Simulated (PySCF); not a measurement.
# The bond of NH, level by level

Aim: find the lowest electronic state of NH, scan its bond at several levels of theory, and get bond length, wavenumber and dissociation energy from each curve.

Computed with PySCF 2.14.0. Level: H pcseg-1, N pcseg-1, no relativity.

**The experiment to reproduce.**

Huber and Herzberg, Constants of Diatomic Molecules, 1979 reports, for the gas: bond length Re 1.03621 Å; harmonic wavenumber ωe 3282.27 cm⁻¹.

The results are compared with them further down.

## 1. Set-up

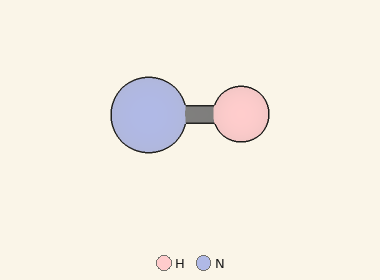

The two atoms at the starting distance (hydrogen pink, nitrogen light blue).

A driver script around PySCF takes these settings:

* atoms: H, N
* charge: 0
* basis: H pcseg-1, N pcseg-1
* Hamiltonian: no relativity
* basis functions: 19
* electrons treated: 8
* masses in u: 1.0078, 14.0031
* levels: PBE0, PBE, r²SCAN, r²SCANh, PBEsol, M06-2X, HSE06, HF, MP2, SCS-MP2, CCSD, CCSD(T)
* grid: 80 radial by 434 angular points
* occupations: held fixed by the projection of orbital angular momentum
* dissociation limit: H + N, each in its ground configuration
* starting distance in angstrom: 0.975
* values of 2S to try: 0, 2, 4

Launch:

```bash
$ OMP_NUM_THREADS=1 python dia.py task.json out
```

After the search, every level is run at each distance in turn; below they are sorted by level.

## 2. Which determinant to follow

Unrestricted PBE0 solutions at 0.975 Å, counted from the lowest. The search isn't exhaustive.

| 2Ms+1 | unpaired | term | E (eV) | ⟨S²⟩ | ⟨Lz²⟩ | μ (D) |
| --- | --- | --- | --- | --- | --- | --- |
| 3 | π ↑↑ | ³Σ⁻ | 0.00 | 2.00 | 0.00 | -1.70 |
| 1 | π ↑↓ | not assigned | 0.63 | 1.00 | 2.01 | -1.69 |
| 1 | none | not assigned | 2.45 | 0.00 | 2.00 | -1.71 |
| 3 | σ ↑, π ↑ | ³Π | 3.69 | 2.00 | 1.00 | -1.28 |
| 1 | σ ↓, π ↑ | not assigned | 4.49 | 1.01 | 1.00 | -1.46 |
| 5 | σ ↑↑, π ↑↑ | ⁵Σ⁻ | 9.72 | 6.00 | 0.00 | 3.88 |

6 of 13 solutions are listed, lowest first.

A term symbol stands only where ⟨S²⟩ and ⟨Lz²⟩ are near those of a pure state. A positive dipole means H(−)N(+).

The most promising solutions are followed along the bond (rough minima from three points):

| 2Ms+1 | unpaired | R at minimum (Å) | energy at minimum (eV) |
| --- | --- | --- | --- |
| 3 | π ↑↑ | 1.05 | 0.00 |
| 1 | π ↑↓ | 1.05 | 0.63 |

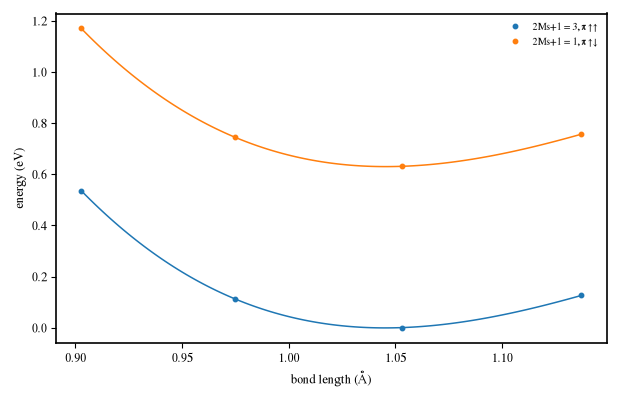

Short scans of the candidates.

The search made 13 SCF attempts at the starting distance; with the short scans it took 1.9 s of wall time (1 thread of Intel Xeon Platinum 8488C (Sapphire Rapids), shared host).

## 3. First curve: PBE0

State followed: ³Σ⁻ (triplet), unpaired electrons π ↑↑. The scan is laid around 1.047 Å.

Log of the SCF at 1.047 Å:

```text
******** <class 'pyscf.dft.uks_symm.SymAdaptedUKS'> ********
method = SymAdaptedUKS
initial guess = minao
damping factor = 0
level_shift factor = 0
DIIS = <class 'pyscf.scf.diis.CDIIS'>
diis_start_cycle = 1
diis_space = 10
diis_damp = 0
SCF conv_tol = 1e-09
SCF conv_tol_grad = None
SCF max_cycles = 60
direct_scf = False
max_memory 909 MB (current use 229 MB)
number electrons alpha = 5  beta = 3
XC library pyscf.dft.libxc version 7.0.0
    S. Lehtola, C. Steigemann, M. J.T. Oliveira, and M. A.L. Marques.,  SoftwareX 7, 1–5 (2018)
XC functionals = PBE0
    C. Adamo and V. Barone.,  J. Chem. Phys. 110, 6158 (1999)
    M. Ernzerhof and G. E. Scuseria.,  J. Chem. Phys. 110, 5029 (1999)
small_rho_cutoff = 0
Overwritten attributes  get_j get_k get_hcore get_occ get_jk  of <class 'pyscf.dft.uks_symm.SymAdaptedUKS'>
<class 'pyscf.dft.uks_symm.SymAdaptedUKS'> does not have attributes  refdm
Set gradient conv threshold to 3.16228e-05
init E= -55.1494364116693
cycle= 1 E= -55.1469843621651  delta_E= 0.00245  |g|= 0.00155  |ddm|= 0.00466
cycle= 2 E= -55.1469854788589  delta_E= -1.12e-06  |g|= 0.000463  |ddm|= 0.00178
cycle= 3 E= -55.1469855843147  delta_E= -1.05e-07  |g|= 3.73e-05  |ddm|= 0.000423
cycle= 4 E= -55.14698558515  delta_E= -8.35e-10  |g|= 2.22e-05  |ddm|= 6.74e-05
Extra cycle  E= -55.1469855852914  delta_E= -1.41e-10  |g|= 1.8e-05  |ddm|= 3.73e-05
converged SCF energy = -55.1469855852914  <S^2> = 2.0052781  2S+1 = 3.0035166
```

The curve and what changes along it:

| R (Å) | E (eV) | μ (D) | Mulliken charge of H (e) | Mayer bond order | ⟨S²⟩ | HOMO (eV) | LUMO (eV) |
| --- | --- | --- | --- | --- | --- | --- | --- |
| 0.9004 | 0.5567 | -1.73 | 0.13 | 0.98 | 2.00 | -9.62 | -2.26 |
| 0.9423 | 0.2568 | -1.71 | 0.15 | 0.97 | 2.00 | -9.59 | -2.24 |
| 0.9842 | 0.0836 | -1.69 | 0.16 | 0.96 | 2.00 | -9.57 | -2.22 |
| 1.0156 | 0.0193 | -1.67 | 0.17 | 0.95 | 2.01 | -9.56 | -2.20 |
| 1.0470 | 0.0000 | -1.65 | 0.18 | 0.94 | 2.01 | -9.55 | -2.20 |
| 1.0784 | 0.0175 | -1.63 | 0.19 | 0.94 | 2.01 | -9.55 | -2.19 |
| 1.1203 | 0.0866 | -1.60 | 0.19 | 0.93 | 2.01 | -9.55 | -2.18 |
| 1.1726 | 0.2283 | -1.55 | 0.20 | 0.93 | 2.01 | -9.56 | -2.18 |
| 1.2355 | 0.4555 | -1.49 | 0.20 | 0.93 | 2.01 | -9.58 | -2.18 |
| 1.3192 | 0.8155 | -1.40 | 0.19 | 0.93 | 2.01 | -9.62 | -2.19 |

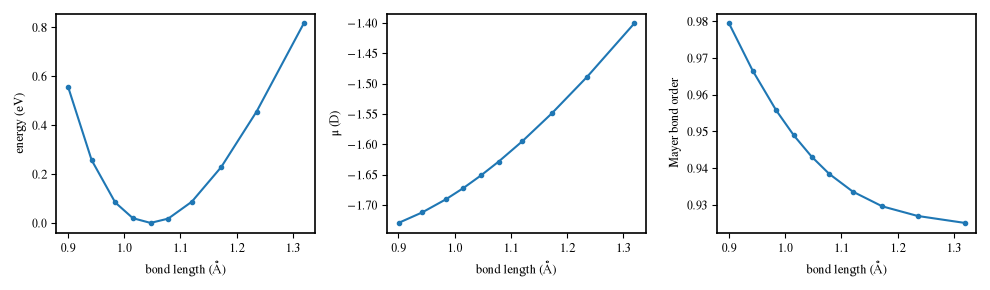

PBE0 along the bond.

Fit: Re = 1.047 Å, ωe = 3284 cm⁻¹, ωexe = 70.9 cm⁻¹, αe = 0.611 cm⁻¹, Be = 16.37 cm⁻¹, De = 3.57 eV, μ = -1.65 D.

Orbitals nearest the gap at 1.047 Å:

| spin | orbital | ε (eV) | filled | made of |
| --- | --- | --- | --- | --- |
| α | σ | -23.63 | yes | N s 82 %, H s 14 % |
| β | σ | -20.22 | yes | N s 70 %, H s 24 % |
| α | σ | -11.26 | yes | N p 63 %, H s 22 %, N s 14 % |
| β | σ | -9.95 | yes | N p 58 %, N s 23 %, H s 19 % |
| α | π | -9.55 | yes | N p 99 % |
| α | π | -9.55 | yes | N p 99 % |
| β | π | -2.20 | no | N p 99 % |
| β | π | -2.20 | no | N p 99 % |
| α | σ | 1.60 | no | diffuse, shares unclear |
| α | σ | 14.24 | no | H s 73 %, N p 17 % |

Polarisability there: 8.5 bohr³ along the bond, 4.7 across it. Without diffuse functions these come out too small, above all across the bond.

## 4. Orbitals, density and potential

The fields below are evaluated on a grid from the run's orbitals.

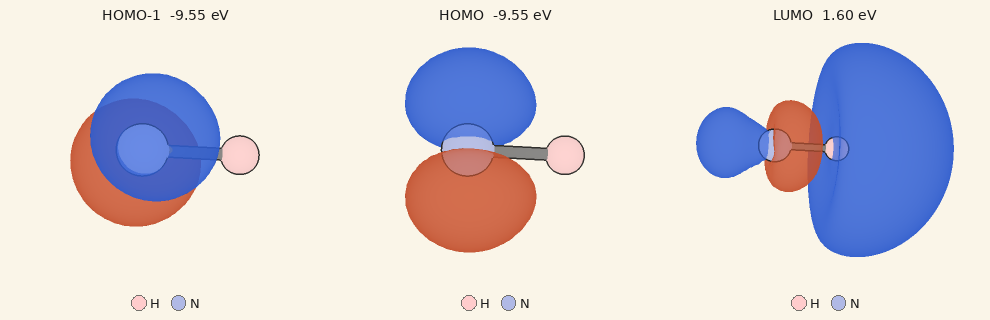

Frontier orbitals at PBE0 (alpha spin); each surface holds 70 % of the orbital's density, blue and red mark the sign.

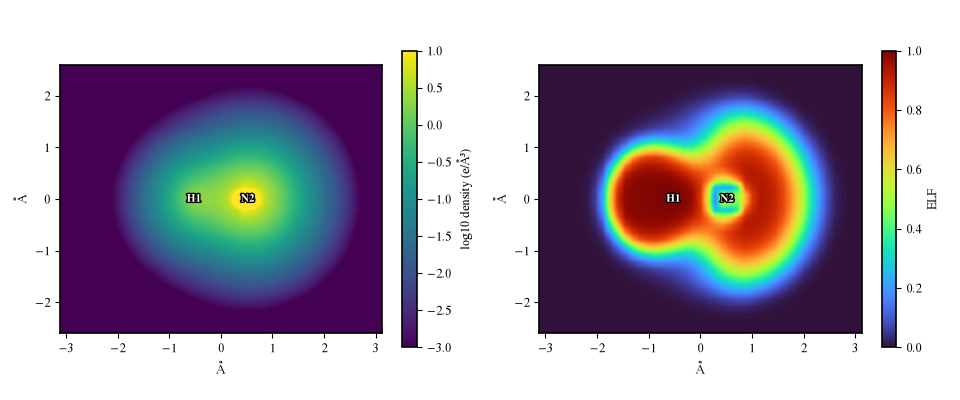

Density (left) and ELF (right) in a plane through or near 2 of the atoms.

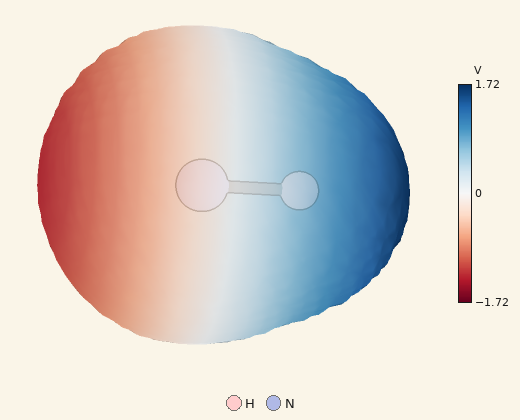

Electrostatic potential on the surface of density 0.002 e/bohr³; red is low, blue high. It runs, from the 1st to the 99th percentile, from -1.27 V near N2 to 1.72 V near H1.

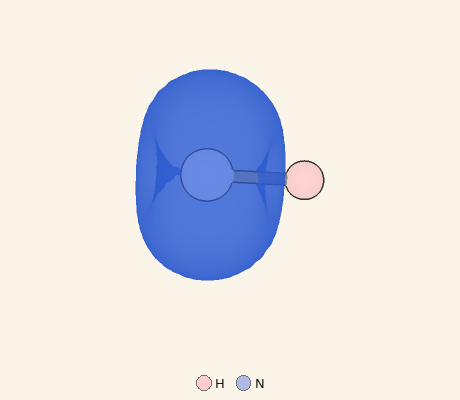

Spin density at ±0.09 e/Å³ (alpha excess blue, beta excess red).

## 5. Higher solutions at PBE0

State 2: Ms = 0 determinant of mixed spin (⟨S²⟩ = 1.00), unpaired electrons π ↑↓, an excited solution.

Output of the SCF at 1.047 Å:

```text
[... 13 set-up lines left out, the same as in an earlier log ...]
max_memory 909 MB (current use 255 MB)
number electrons alpha = 4  beta = 4
[... 7 set-up lines left out, the same as in an earlier log ...]
init E= -55.1262737440849
cycle= 1 E= -55.1238132840271  delta_E= 0.00246  |g|= 0.00156  |ddm|= 0.00465
cycle= 2 E= -55.1238143949387  delta_E= -1.11e-06  |g|= 0.000476  |ddm|= 0.00179
cycle= 3 E= -55.1238145045846  delta_E= -1.1e-07  |g|= 3.05e-05  |ddm|= 0.000423
cycle= 4 E= -55.1238145050027  delta_E= -4.18e-10  |g|= 1.96e-05  |ddm|= 5.35e-05
Extra cycle  E= -55.123814505053  delta_E= -5.03e-11  |g|= 1.67e-05  |ddm|= 3.23e-05
converged SCF energy = -55.123814505053  <S^2> = 1.0029283  2S+1 = 2.2386856
```

Re = 1.047 Å, ωe = 3290 cm⁻¹; the determinant mixes terms (⟨S²⟩ = 1.00, ⟨Lz²⟩ = 2.01), so these belong to no real state. Its minimum lies 0.63 eV above that of the lowest state.

Energy (eV) from the lowest point of the lowest state:

| R (Å) | lowest | state 2 |
| --- | --- | --- |
| 0.900 | 0.557 | 1.191 |
| 0.942 | 0.257 | 0.890 |
| 0.984 | 0.084 | 0.715 |
| 1.016 | 0.019 | 0.650 |
| 1.047 | 0.000 | 0.631 |
| 1.078 | 0.018 | 0.648 |
| 1.120 | 0.087 | 0.717 |
| 1.173 | 0.228 | 0.859 |
| 1.236 | 0.455 | 1.088 |
| 1.319 | 0.815 | 1.452 |

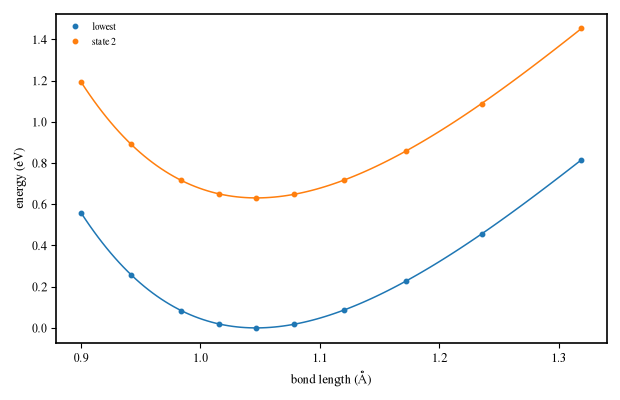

PBE0 curves of the followed states.

## 6. PBE (GGA)

Log of the SCF at 1.047 Å:

```text
[... 13 set-up lines left out, the same as in an earlier log ...]
max_memory 909 MB (current use 236 MB)
[... 3 set-up lines left out, the same as in an earlier log ...]
XC functionals = PBE
    J. P. Perdew, K. Burke, and M. Ernzerhof.,  Phys. Rev. Lett. 77, 3865 (1996)
    J. P. Perdew, K. Burke, and M. Ernzerhof.,  Phys. Rev. Lett. 78, 1396 (1997)
    J. P. Perdew, K. Burke, and M. Ernzerhof.,  Phys. Rev. Lett. 77, 3865 (1996)
    J. P. Perdew, K. Burke, and M. Ernzerhof.,  Phys. Rev. Lett. 78, 1396 (1997)
[... 2 set-up lines left out, the same as in an earlier log ...]
init E= -55.1391031986201
cycle= 1 E= -55.1393403586844  delta_E= -0.000237  |g|= 0.00265  |ddm|= 0.037
cycle= 2 E= -55.1393412093453  delta_E= -8.51e-07  |g|= 0.00247  |ddm|= 0.00538
cycle= 3 E= -55.1393444031278  delta_E= -3.19e-06  |g|= 0.000442  |ddm|= 0.00291
cycle= 4 E= -55.1393445038  delta_E= -1.01e-07  |g|= 7.91e-05  |ddm|= 0.000411
cycle= 5 E= -55.1393445081862  delta_E= -4.39e-09  |g|= 9.66e-06  |ddm|= 0.000101
cycle= 6 E= -55.1393445083024  delta_E= -1.16e-10  |g|= 1.69e-06  |ddm|= 2.05e-05
Extra cycle  E= -55.1393445083051  delta_E= -2.74e-12  |g|= 1.15e-06  |ddm|= 3.59e-06
converged SCF energy = -55.1393445083051  <S^2> = 2.0041695  2S+1 = 3.0027784
```

Re = 1.061 Å, ωe = 3124 cm⁻¹, ωexe = 71.6 cm⁻¹, αe = 0.632 cm⁻¹, Be = 15.93 cm⁻¹, De = 3.69 eV, μ = -1.58 D. 1.8 s of CPU time for 12 points, integrals apart.

## 7. r²SCAN

Output of the SCF at 1.047 Å:

```text
[... 17 set-up lines left out, the same as in an earlier log ...]
XC functionals = R2SCAN
    J. W. Furness, A. D. Kaplan, J. Ning, J. P. Perdew, and J. Sun.,  J. Phys. Chem. Lett. 11, 8208-8215 (2020)
    J. W. Furness, A. D. Kaplan, J. Ning, J. P. Perdew, and J. Sun.,  J. Phys. Chem. Lett. 11, 9248-9248 (2020)
    J. W. Furness, A. D. Kaplan, J. Ning, J. P. Perdew, and J. Sun.,  J. Phys. Chem. Lett. 11, 8208-8215 (2020)
    J. W. Furness, A. D. Kaplan, J. Ning, J. P. Perdew, and J. Sun.,  J. Phys. Chem. Lett. 11, 9248-9248 (2020)
[... 2 set-up lines left out, the same as in an earlier log ...]
init E= -55.1802533544427
cycle= 1 E= -55.18041440738  delta_E= -0.000161  |g|= 0.00249  |ddm|= 0.0184
cycle= 2 E= -55.1804193385627  delta_E= -4.93e-06  |g|= 0.00116  |ddm|= 0.00393
cycle= 3 E= -55.1804198711474  delta_E= -5.33e-07  |g|= 0.000778  |ddm|= 0.00173
cycle= 4 E= -55.1804202276192  delta_E= -3.56e-07  |g|= 5.83e-05  |ddm|= 0.000834
cycle= 5 E= -55.1804202324342  delta_E= -4.81e-09  |g|= 1.38e-05  |ddm|= 0.000123
cycle= 6 E= -55.1804202327531  delta_E= -3.19e-10  |g|= 1.71e-06  |ddm|= 4.15e-05
Extra cycle  E= -55.1804202327568  delta_E= -3.68e-12  |g|= 8.92e-07  |ddm|= 4.38e-06
converged SCF energy = -55.1804202327568  <S^2> = 2.0073281  2S+1 = 3.0048814
```

Re = 1.049 Å, ωe = 3235 cm⁻¹, ωexe = 74.4 cm⁻¹, αe = 0.636 cm⁻¹, Be = 16.29 cm⁻¹, De = 3.54 eV, μ = -1.65 D.

## 8. r²SCANh (hybrid meta-GGA)

Log of the SCF at 1.047 Å:

```text
[... 13 set-up lines left out, the same as in an earlier log ...]
max_memory 909 MB (current use 237 MB)
[... 3 set-up lines left out, the same as in an earlier log ...]
XC functionals = HYB_MGGA_XC_R2SCANH
    M. Bursch, H. Neugebauer, S. Ehlert, and S. Grimme.,  J. Chem. Phys. 156, 134105 (2022)
[... 2 set-up lines left out, the same as in an earlier log ...]
init E= -55.1790156619073
cycle= 1 E= -55.1791747182405  delta_E= -0.000159  |g|= 0.00282  |ddm|= 0.0201
cycle= 2 E= -55.1791819206458  delta_E= -7.2e-06  |g|= 0.000833  |ddm|= 0.00393
cycle= 3 E= -55.1791825398497  delta_E= -6.19e-07  |g|= 0.000452  |ddm|= 0.0014
cycle= 4 E= -55.1791826563778  delta_E= -1.17e-07  |g|= 0.000102  |ddm|= 0.000486
cycle= 5 E= -55.179182667168  delta_E= -1.08e-08  |g|= 2.67e-05  |ddm|= 0.00018
cycle= 6 E= -55.1791826681901  delta_E= -1.02e-09  |g|= 3.93e-06  |ddm|= 6.7e-05
cycle= 7 E= -55.1791826682172  delta_E= -2.71e-11  |g|= 5.09e-07  |ddm|= 1.36e-05
Extra cycle  E= -55.1791826682175  delta_E= -2.98e-13  |g|= 2.11e-07  |ddm|= 1.2e-06
converged SCF energy = -55.1791826682175  <S^2> = 2.007519  2S+1 = 3.0050085
```

Re = 1.045 Å, ωe = 3279 cm⁻¹, ωexe = 73.9 cm⁻¹, αe = 0.628 cm⁻¹, Be = 16.41 cm⁻¹, De = 3.51 eV, μ = -1.67 D.

## 9. PBEsol (GGA)

Output of the SCF at 1.047 Å:

```text
[... 17 set-up lines left out, the same as in an earlier log ...]
XC functionals = PBEsol
    J. P. Perdew, A. Ruzsinszky, G. I. Csonka, O. A. Vydrov, G. E. Scuseria, L. A. Constantin, X. Zhou, and K. Burke.,  Phys. Rev. Lett. 100, 136406 (2008)
    J. P. Perdew, A. Ruzsinszky, G. I. Csonka, O. A. Vydrov, G. E. Scuseria, L. A. Constantin, X. Zhou, and K. Burke.,  Phys. Rev. Lett. 100, 136406 (2008)
[... 2 set-up lines left out, the same as in an earlier log ...]
init E= -54.9214687350974
cycle= 1 E= -54.92189353322  delta_E= -0.000425  |g|= 0.00943  |ddm|= 0.0443
cycle= 2 E= -54.9218780848317  delta_E= 1.54e-05  |g|= 0.0109  |ddm|= 0.0192
cycle= 3 E= -54.921939028593  delta_E= -6.09e-05  |g|= 0.000444  |ddm|= 0.0106
cycle= 4 E= -54.9219391527195  delta_E= -1.24e-07  |g|= 8.08e-05  |ddm|= 0.000631
cycle= 5 E= -54.9219391576329  delta_E= -4.91e-09  |g|= 1.86e-05  |ddm|= 0.00014
cycle= 6 E= -54.9219391578688  delta_E= -2.36e-10  |g|= 2.49e-06  |ddm|= 2.44e-05
Extra cycle  E= -54.9219391578767  delta_E= -7.9e-12  |g|= 7.31e-07  |ddm|= 4.61e-06
converged SCF energy = -54.9219391578767  <S^2> = 2.0042612  2S+1 = 3.0028394
```

Re = 1.064 Å, ωe = 3113 cm⁻¹, ωexe = 70.6 cm⁻¹, αe = 0.624 cm⁻¹, Be = 15.85 cm⁻¹, De = 3.77 eV, μ = -1.61 D.

## 10. M06-2X

Output of the SCF at 1.047 Å:

```text
[... 17 set-up lines left out, the same as in an earlier log ...]
XC functionals = M062X
    Y. Zhao and D. G. Truhlar.,  Theor. Chem. Acc. 120, 215 (2008)
    Y. Zhao and D. G. Truhlar.,  Theor. Chem. Acc. 120, 215 (2008)
[... 2 set-up lines left out, the same as in an earlier log ...]
init E= -55.1844233621605
cycle= 1 E= -55.1850271263335  delta_E= -0.000604  |g|= 0.00653  |ddm|= 0.0306
cycle= 2 E= -55.1850603400303  delta_E= -3.32e-05  |g|= 0.00202  |ddm|= 0.00735
cycle= 3 E= -55.1850657314246  delta_E= -5.39e-06  |g|= 0.000653  |ddm|= 0.00392
cycle= 4 E= -55.1850662549396  delta_E= -5.24e-07  |g|= 0.000318  |ddm|= 0.00117
cycle= 5 E= -55.1850663914233  delta_E= -1.36e-07  |g|= 5.1e-05  |ddm|= 0.000808
cycle= 6 E= -55.1850663939745  delta_E= -2.55e-09  |g|= 7.84e-06  |ddm|= 0.000102
cycle= 7 E= -55.1850663940418  delta_E= -6.73e-11  |g|= 1.11e-06  |ddm|= 1.71e-05
Extra cycle  E= -55.185066394043  delta_E= -1.2e-12  |g|= 4.26e-07  |ddm|= 1.74e-06
converged SCF energy = -55.185066394043  <S^2> = 2.0061916  2S+1 = 3.0041249
```

Re = 1.045 Å, ωe = 3252 cm⁻¹, ωexe = 65.1 cm⁻¹, αe = 0.641 cm⁻¹, Be = 16.41 cm⁻¹, De = 3.45 eV, μ = -1.67 D.

## 11. HSE06 (range-separated hybrid)

Output of the SCF at 1.047 Å:

```text
[... 17 set-up lines left out, the same as in an earlier log ...]
XC functionals = HSE06
    J. Heyd, G. E. Scuseria, and M. Ernzerhof.,  J. Chem. Phys. 118, 8207 (2003)
    J. Heyd, G. E. Scuseria, and M. Ernzerhof.,  J. Chem. Phys. 124, 219906 (2006)
    A. V. Krukau, O. A. Vydrov, A. F. Izmaylov, and G. E. Scuseria.,  J. Chem. Phys. 125, 224106 (2006)
[... 2 set-up lines left out, the same as in an earlier log ...]
init E= -55.1527309175033
cycle= 1 E= -55.1527338018125  delta_E= -2.88e-06  |g|= 0.000811  |ddm|= 0.00237
cycle= 2 E= -55.1527328608352  delta_E= 9.41e-07  |g|= 0.000725  |ddm|= 0.00146
cycle= 3 E= -55.1527340890703  delta_E= -1.23e-06  |g|= 3.43e-05  |ddm|= 0.0007
cycle= 4 E= -55.1527340905471  delta_E= -1.48e-09  |g|= 6.38e-06  |ddm|= 7.53e-05
cycle= 5 E= -55.1527340953807  delta_E= -4.83e-09  |g|= 1.46e-06  |ddm|= 1.83e-05
cycle= 6 E= -55.1527340953837  delta_E= -3e-12  |g|= 1.75e-07  |ddm|= 3.62e-06
Extra cycle  E= -55.1527340953837  delta_E= -4.97e-14  |g|= 5.75e-08  |ddm|= 2.24e-07
converged SCF energy = -55.1527340953837  <S^2> = 2.0053088  2S+1 = 3.0035371
```

Re = 1.047 Å, ωe = 3281 cm⁻¹, ωexe = 71.6 cm⁻¹, αe = 0.615 cm⁻¹, Be = 16.37 cm⁻¹, De = 3.56 eV, μ = -1.65 D.

## 12. UHF

Output of the SCF at 1.047 Å:

```text
******** <class 'pyscf.scf.uhf_symm.SymAdaptedUHF'> ********
method = SymAdaptedUHF
[... 13 set-up lines left out, the same as in an earlier log ...]
Overwritten attributes  get_j get_k get_hcore get_occ get_jk  of <class 'pyscf.scf.uhf_symm.SymAdaptedUHF'>
<class 'pyscf.scf.uhf_symm.SymAdaptedUHF'> does not have attributes  refdm
[... 1 set-up line left out, the same as in an earlier log ...]
init E= -54.9445458690184
cycle= 1 E= -54.9466575428498  delta_E= -0.00211  |g|= 0.0157  |ddm|= 0.0573
cycle= 2 E= -54.946840752884  delta_E= -0.000183  |g|= 0.00663  |ddm|= 0.0184
cycle= 3 E= -54.9468893460976  delta_E= -4.86e-05  |g|= 0.00277  |ddm|= 0.00864
cycle= 4 E= -54.9469003073105  delta_E= -1.1e-05  |g|= 0.00133  |ddm|= 0.00417
cycle= 5 E= -54.9469039877166  delta_E= -3.68e-06  |g|= 0.000473  |ddm|= 0.00331
cycle= 6 E= -54.9469045766618  delta_E= -5.89e-07  |g|= 9.06e-05  |ddm|= 0.00183
cycle= 7 E= -54.9469045952568  delta_E= -1.86e-08  |g|= 1.33e-05  |ddm|= 0.000361
cycle= 8 E= -54.9469045954867  delta_E= -2.3e-10  |g|= 2.82e-06  |ddm|= 2.76e-05
Extra cycle  E= -54.9469045954954  delta_E= -8.68e-12  |g|= 1.34e-06  |ddm|= 3.85e-06
converged SCF energy = -54.9469045954954  <S^2> = 2.0134284  2S+1 = 3.0089389
```

Re = 1.027 Å, ωe = 3517 cm⁻¹, ωexe = 76.7 cm⁻¹, αe = 0.600 cm⁻¹, Be = 17.01 cm⁻¹, De = 2.15 eV, μ = -1.76 D.

[end of part 1 of 2]
